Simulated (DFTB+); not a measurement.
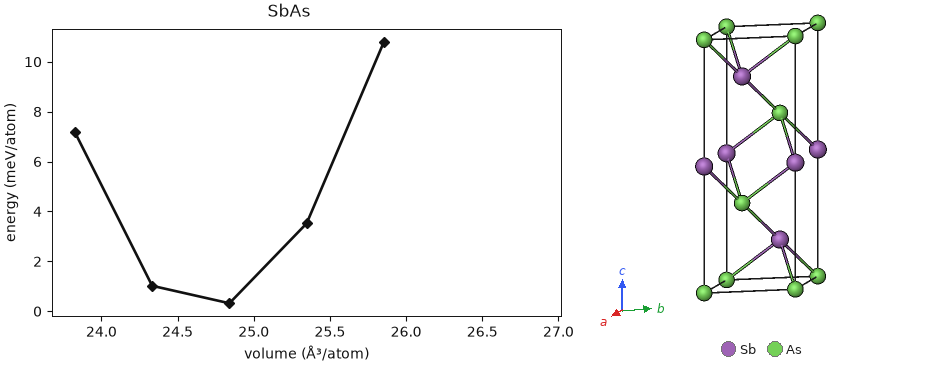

Plotted: energy against volume for SbAs, space group R-3m (No. 166). The conventional cell is drawn beside the plot.

Cell as given: a = 4.295 Å, b = 4.295 Å, c = 4.295 Å, α = 55.88°, β = 55.88°, γ = 55.88°; 2 atoms.

Method: tight-binding or semiempirical theory, no spin polarisation; energies at scaled volumes of the given cell, shape and fractions fixed, counted from the fit's minimum, third-order Birch-Murnaghan fit (DFTB+ 25.1). Level: GFN2-xTB.

```json
{"setting": "k mesh", "value": "3×3×3"}
{"setting": "occupations", "value": "Fermi–Dirac"}
{"setting": "smearing width", "value": "0.05 eV"}
{"setting": "potentials", "value": "the method's own minimal valence basis"}
{"setting": "program settings", "value": "supercell 2,2,2, atoms in supercell 16"}
```

The points at volume 26.36 Å³/atom and 26.87 Å³/atom are left out of the plot. What values does the calculation give there?

| volume (Å³/atom) | energy (meV/atom) |
| --- | --- |
| 26.36 | 21.09 |
| 26.87 | 34.68 |

Note: older periodic electrostatics; periodic multipoles; shape and atomic fractions are frozen while scaling, which makes layered, chain and framework solids too stiff.

Timing: 8 timed runs behind this needed 9.7 to 76 s of wall time each (median 11 s), on one thread of Intel Xeon 6975P-C (Granite Rapids). Launch command: `dftb+ > dftb.out`. The hosts were shared, so the times are rough.
